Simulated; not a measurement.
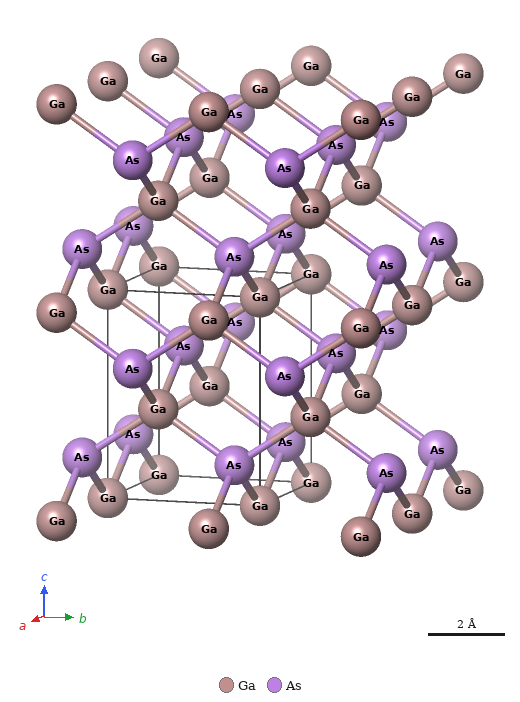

*The structure (ball-and-stick view of the cell 2 times as large as that of the calculation, set on its symmetry axes, repeated 2 × 2 × 2, seen slightly off an axis).*

Near neighbours in the crystal (not all of them lie inside the picture): Ga has 4 As at 2.55 Å; As has 4 Ga at 2.55 Å.

## Single-point calculation, with input and output: GaAs (charge −4)

- system: GaAs (I-4m2, 2 atoms in the cell, total charge −4)
- method: DFT, PBE, plane waves, PAW, no spin polarisation

The structure derives from an entry of the Crystallography Open Database. Some settings of this run were made unusual or wrong on purpose.

Output:
```
Engine: dft, x86_64-unknown-linux-gnu
Pseudopotentials: kind: paw
Pseudopotential: Ga, paw, valence charge 13, recommended cutoff 420 eV (normal), Ga.paw
Pseudopotential: As, paw, valence charge 15, recommended cutoff 420 eV (normal), As.paw
Functional definition: PBE
  parameter kappa = 0.804
  parameter beta = 0.06672455060314922
  exchange = pbe_x(kappa = kappa, mu = beta*pi^2/3)
  correlation = pbe_c(beta = beta)
Crystal: 2 atoms, lattice volume = 50.966 Å³
Basis set: ecut = 420 eV, 977 PW (Γ), exchange–correlation on 60×60×60 points (8 copies of the dense FFT grid, shifted against one another)
Bands: 20, of which v1, the nominal top of the filled ones, is band 16 counted from 1 (15 counted from 0)
Symmetry: 8 space group operations
Space group: I-4m2 (ITA 119), of the structure as read, at distance tolerance 3.7e-5 Å
k-points: 102 of 1000 (time reversal used)
Non-local potential: Ga, projectors of the file, l = 0: 2, l = 1: 2, l = 2: 3, l = 3: 1
Non-local potential: As, projectors of the file, l = 0: 2, l = 1: 2, l = 2: 3, l = 3: 1
PAW form: soft (Blöchl's): semilocal exchange-correlation on the pseudo side does not see the compensation charge
PAW one-centre angular grid: Ga, 590 points (default); XC on 64 Gauss nodes
PAW one-centre angular grid: As, 590 points (default); XC on 64 Gauss nodes
Initial density: superposition of atomic densities (neutral atoms scaled as one to the charged cell's electrons: chi_scale 0, normalization atom), corrected by the library's trained network
Initial wavefunctions: pseudopotential atomic-orbital guess
Functional: x = pbe(κ = 0.804, μ = 0.2195149727645171), c = pbe(β = 0.06672455060314922)
SCF iter   1: F=—  HF=-8711.247164 eV  |F-HF|=—  |Δ(HF+E_count)|=         —  Δρ=1.77e0  dr2=1.07e3  ethr=1.77e-3  ⟨swp⟩=6.4  Hψ=21725  notcnv=0  defer=7
automatic band count: the SCF goes on with 24 bands, as 20 were too few: the levels above may hold too much charge
preconditioner: auto → LDOS  [metal: Δε(μ)=0.006 eV  Ē_g=13.874 eV  σ=0.030 eV  W_gap=0.11  n_scr=14 (ndim 8)  ℏωp=29.4 eV  f_vac=0.118  D(μ)=2.09/eV (n_scr^D=14)  β→1.0]
SCF iter   2: F=—  HF=-8706.575563 eV  |F-HF|=—  |Δ(HF+E_count)|=    4.67e0  Δρ=7.15e-1  dr2=1.44e2  ethr=1.77e-3  ⟨swp⟩=5.4  Hψ=12480  notcnv=0  defer=280
SCF iter   3: F=—  HF=-8614.839234 eV  |F-HF|=—  |Δ(HF+E_count)|=    9.17e1  Δρ=4.11e-1  dr2=4.27e1  ethr=1.77e-3  ⟨swp⟩=5.9  Hψ=10283  notcnv=0  defer=252
SCF iter   4: F=—  HF=-8606.929850 eV  |F-HF|=—  |Δ(HF+E_count)|=    7.91e0  Δρ=2.38e-1  dr2=1.47e1  ethr=1.77e-3  ⟨swp⟩=4.3  Hψ=8152  notcnv=0  defer=246
SCF iter   5: F=—  HF=-8605.619838 eV  |F-HF|=—  |Δ(HF+E_count)|=    1.31e0  Δρ=1.34e-1  dr2=5.84e0  ethr=1.77e-3  ⟨swp⟩=3.5  Hψ=5899  notcnv=0  defer=246
SCF iter   6: F=—  HF=-8603.786487 eV  |F-HF|=—  |Δ(HF+E_count)|=    1.83e0  Δρ=4.47e-2  dr2=7.18e-1  ethr=1.77e-3  ⟨swp⟩=4.1  Hψ=5261  notcnv=0  defer=246
SCF iter   7: F=—  HF=-8603.648075 eV  |F-HF|=—  |Δ(HF+E_count)|=   1.38e-1  Δρ=1.78e-2  dr2=1.09e-1  ethr=1.77e-3  ⟨swp⟩=3.0  Hψ=3861  notcnv=0  defer=244
SCF iter   8: F=—  HF=-8603.611169 eV  |F-HF|=—  |Δ(HF+E_count)|=   3.69e-2  Δρ=5.32e-3  dr2=9.15e-3  ethr=3.40e-4  ⟨swp⟩=2.9  Hψ=4244  notcnv=0  defer=244
SCF iter   9: F=—  HF=-8603.608443 eV  |F-HF|=—  |Δ(HF+E_count)|=   2.73e-3  Δρ=7.47e-4  dr2=2.07e-4  ethr=2.86e-5  ⟨swp⟩=2.5  Hψ=4042  notcnv=0  defer=244
SCF iter  10: F=—  HF=-8603.608377 eV  |F-HF|=—  |Δ(HF+E_count)|=   6.59e-5  Δρ=1.59e-5  dr2=1.62e-7  ethr=6.47e-7  ⟨swp⟩=2.0  Hψ=3364  notcnv=0  defer=244
SCF iter  11: F=—  HF=-8603.608379 eV  |F-HF|=—  |Δ(HF+E_count)|=   2.03e-6  Δρ=3.12e-6  dr2=5.00e-9  ethr=3.13e-10  ⟨swp⟩=10.7  Hψ=15401  notcnv=0
SCF iter  12: F=-8603.608379 eV  HF=-8603.608379 eV  |F-HF|=1.82e-11  |Δ(HF+E_count)|=  8.84e-10  Δρ=4.23e-7  dr2=6.40e-11  ethr=1.56e-11  ⟨swp⟩=2.0  Hψ=6474  notcnv=0
SCF 1 converged in 12 iterations: F = -8603.608379 eV  dr2 = 6.40e-11
  greatest PAW one-centre occupation: 0.999 electrons in one spin orbital (limit 2), on the As atom at site 1 (counted from 0), in its partial waves of l = 2
```

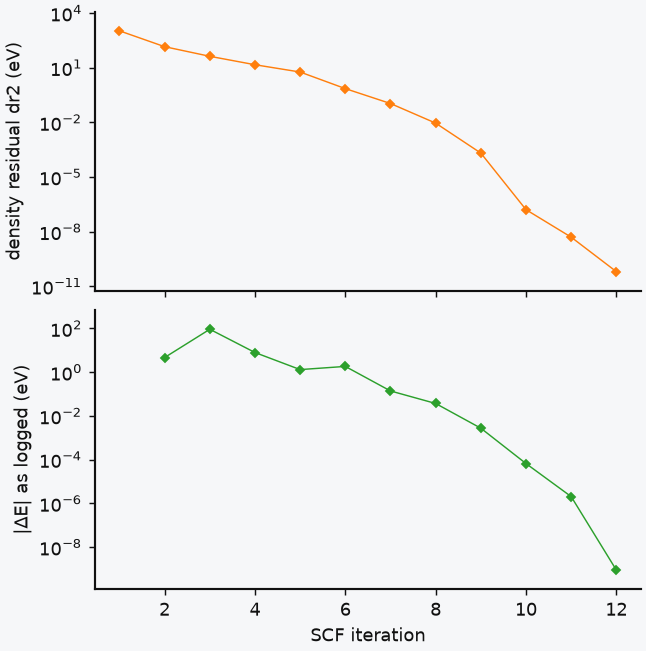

*Convergence of the self-consistent field: density residual dr2 and size of the energy change against the SCF iteration.*

The residual falls at every step.

```
SCF converged after 12 iterations
Free energy (F): -8603.608379 eV
Harris-Foulkes:  -8603.608379 eV  (|F-HF|=1.82e-11)
Internal energy: -8603.608170 eV  (E = F + TS)
E sigma→0 (E₀):  -8603.608274 eV
Entropy (-TS):   -0.000209 eV (-0.105 meV/atom)
Fermi energy:    10.063125 eV
--- Per-component energies (eV) ---
  E_band       = -314.624395
  E_kinetic    = 268.951927
  E_local      = -4066.993831  (includes V_loc(G=0)·N_el)
  E_nonlocal   = -248.733733
  E_hartree    = 2040.709685
  E_xc         = -189.886904
  E_vxc        = -190.809362  (∫ρ·V_xc dr)
  E_paw        = -3813.048300  (= ΣΔE_a)
  E_vpaw       = -158.458903  (= ΣTr[D̂ρ^β])
  E_aug_tail   = -0.000092  (compensation charges beyond the density's cutoff)
  E_ewald      = -2594.606924
  E_smearing   = -0.000209  (= −TS)
  E_closure    = 0.000000  (closes the sum)
  E_deformation_potential = -50.164844  (in the stress; not in F)
  Σ components = -8603.608379   (vs F -8603.608379, Δ=0.00e0)
--- Forces (eV/Å), atoms counted from 1 ---
  atom   1  Ga     0.00000000     0.00000000     0.00000000
  atom   2  As    -0.00000000     0.00000000     0.00000000
  max |Σ_I F_I| component: 2.91e-16 eV/Å
--- Stress (GPa, compression-positive) ---
        5.564185       0.000000       0.000000
        0.000000       5.564185       0.000000
        0.000000       0.000000       2.492620
  P = ⅓ Tr σ = 4.5403 GPa (45.403 kbar)
--- Band table (eV; the first three rows and the last of 102) ---
  k-point 0: bands = ["-28.0480", "-28.0416", "-28.0396", "-28.0396", "-28.0308", "-7.6186", "-7.6160", "-7.6160", "-7.5649", "-7.5535", "-5.9615", "5.6754", "5.9364", "5.9364", "6.2165", "9.2098", "9.3557", "9.3557", "11.6632", "14.5602", "15.2216", "15.2216", "15.4738", "17.0508"]
  k-point 1: bands = ["-28.0480", "-28.0415", "-28.0396", "-28.0396", "-28.0308", "-7.6256", "-7.6154", "-7.6141", "-7.5647", "-7.5537", "-5.8539", "4.3126", "5.7646", "5.9907", "6.8820", "9.2117", "9.5615", "9.6043", "12.4452", "13.8388", "14.2836", "15.7497", "16.4026", "17.2435"]
  k-point 2: bands = ["-28.0480", "-28.0415", "-28.0395", "-28.0394", "-28.0309", "-7.6455", "-7.6107", "-7.6096", "-7.5637", "-7.5541", "-5.5452", "2.7151", "5.3991", "5.7195", "6.8847", "9.7713", "9.8764", "10.3900", "13.0711", "13.5735", "14.2611", "15.3967", "18.1961", "19.1052"]
  k-point 101: bands = ["-28.0487", "-28.0407", "-28.0382", "-28.0382", "-28.0314", "-7.7270", "-7.5809", "-7.5732", "-7.5732", "-7.5507", "-3.5586", "-0.0803", "3.1908", "3.1908", "6.2942", "6.4420", "15.0844", "15.0844", "15.5210", "17.4084", "17.8174", "17.8174", "18.2658", "19.7030"]
```

This output came from the following input.

Input:
```yaml
crystal:
  lattice:
    - [0.0, 3.0163268808, 2.8008749607]
    - [3.0163268808, 0.0, 2.8008749607]
    - [3.0163268808, 3.0163268808, 0.0]
  atoms:
    - { symbol: Ga, position: [0.0, 0.0, 0.0] }
    - { symbol: As, position: [0.75, 0.75, 0.75] }
basis:
  ecutwfc: 420
kpoints:
  mp_grid: { grid: [10, 10, 10] }
hamiltonian:
  xc: pbe
scf:
  occupations: { method: gaussian, width: 0.03 }
  max_iter: 50
output:
  forces: true
  eigenvalues: true
  stress: true
total_charge: -4
```

Command:
```bash
dft run input.yaml --threads 2 --pin off --max-ram 5120MiB --backend cpu --events-out ev --progress --plain --runs-dir out
```

Outcome:

| quantity | value |
| --- | --- |
| outcome | converged |
| space group (tolerance 0.01 Å) | I-4m2 (119) |
| electrons treated | 32 |
| free energy | −8603.6084 eV |
| Fermi energy | 10.063 eV |
| gap on the k-point mesh | none (metallic) |
| pressure | 4.54 GPa |
| largest force (length of the vector) | under 0.001 eV/Å |
| hardware | 2 threads of Intel Xeon @ 2.50GHz (Skylake/Cascade Lake), 189 GiB of memory available, shared host |
| wall time | 20 s (CPU time 37 s) |
| peak memory | 0.46 GiB |

Diagnosis:

A setting was made wrong on purpose: a charge that the system can't hold (`total_charge`). The cell cannot bind or give up so many electrons; the background charge dominates. The run converged all the same; its numbers are those of the faulty input and shouldn't be used.
